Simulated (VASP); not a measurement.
# Bands of PbF₂ along high-symmetry lines, by element

Fluorocronite (PbF₂) (space group Fm3̄m, No. 225); a = 5.931 Å. Calculated in VASP with the LDA functional (a plane-wave cutoff of 460 eV and 6 × 6 × 6 k-points). The size of the dots shows how much of each state lies on each element, as shares of the weight projected on atoms.

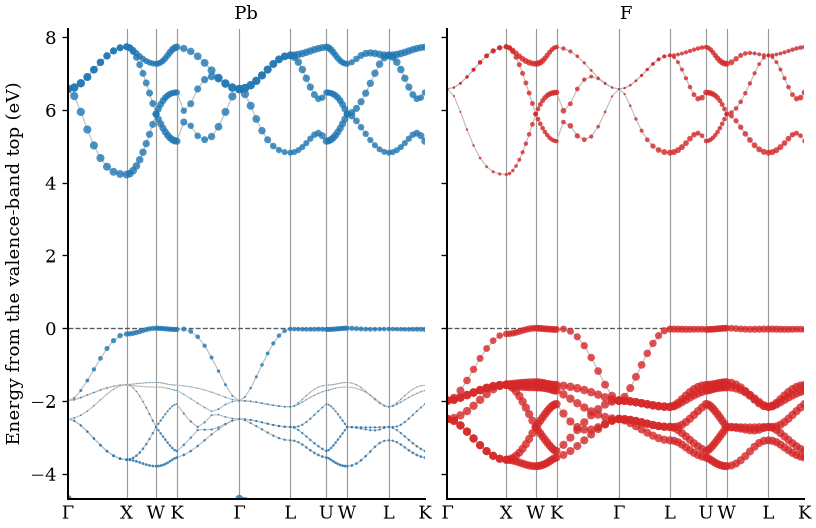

At the valence-band top, at W, 63 % of the weight lies on F and 37 % on Pb. At the conduction-band bottom, at X, 85 % of the weight lies on Pb and 15 % on F. Along this path the valence-band top lies at W and the conduction-band bottom at X. That makes an indirect gap of 4.22 eV. Vertical transitions start at 4.38 eV, at X. Gaps from LDA tend to fall short of measured ones, often by a third or more. Spin–orbit coupling is left out; with Pb in the crystal it would split and shift some of these bands, gaps included.

Measured cost: 19 s on 4 MPI ranks of AMD EPYC 7R43 (Zen 3), shared host (VASP, SCF and bands, LDA, PbF2, 3 atoms, k-mesh 6×6×6, cutoff 460 eV).
